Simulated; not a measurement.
# MoSe₂: electron bands, by element

A single layer of MoSe₂ with a hexagonal cell, 3.4 Å from its lowest to its highest nuclei, a = 3.288 Å in the plane. Computed with PBE (a plane-wave cutoff of 420 eV and 12 × 12 × 1 k-points). The size of the dots shows how much of each state lies on each element, as shares of the weight projected on atoms.

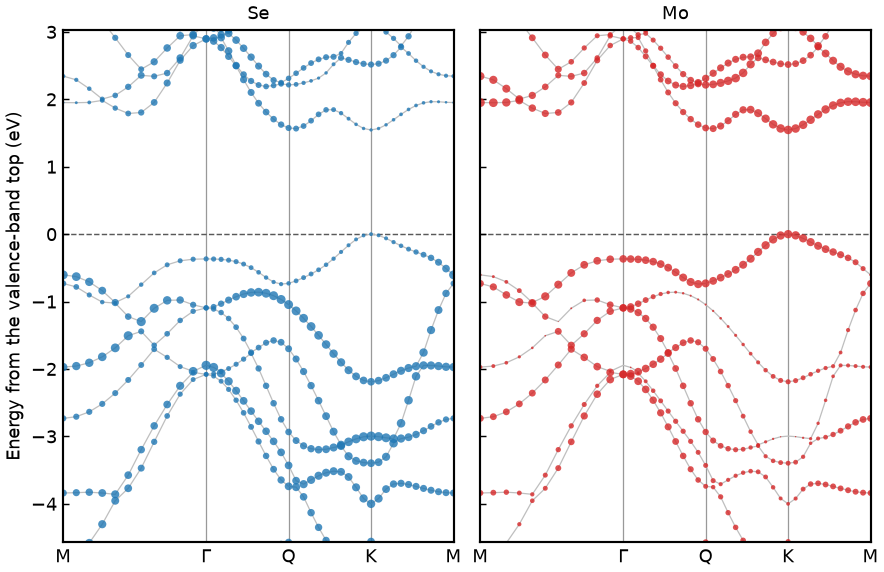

At the valence-band top, at K, 83 % of the weight lies on Mo and 17 % on Se. At the conduction-band bottom, at K, 87 % of the weight lies on Mo and 13 % on Se. Both band edges lie at K on this path. The gap is 1.55 eV and direct on this path, to within 0.01 eV. PBE as a rule gives too small a gap, so the measured one is probably larger. The run leaves out spin–orbit coupling, which splits some of these bands by up to a few tenths of an eV.

Run time: 5.8 s on 4 threads of Arm Neoverse V2, shared host (SCF, fields at the nuclei and bands, PBE, MoSe2, 3 atoms, k-mesh 12×12×1, cutoff 420 eV).
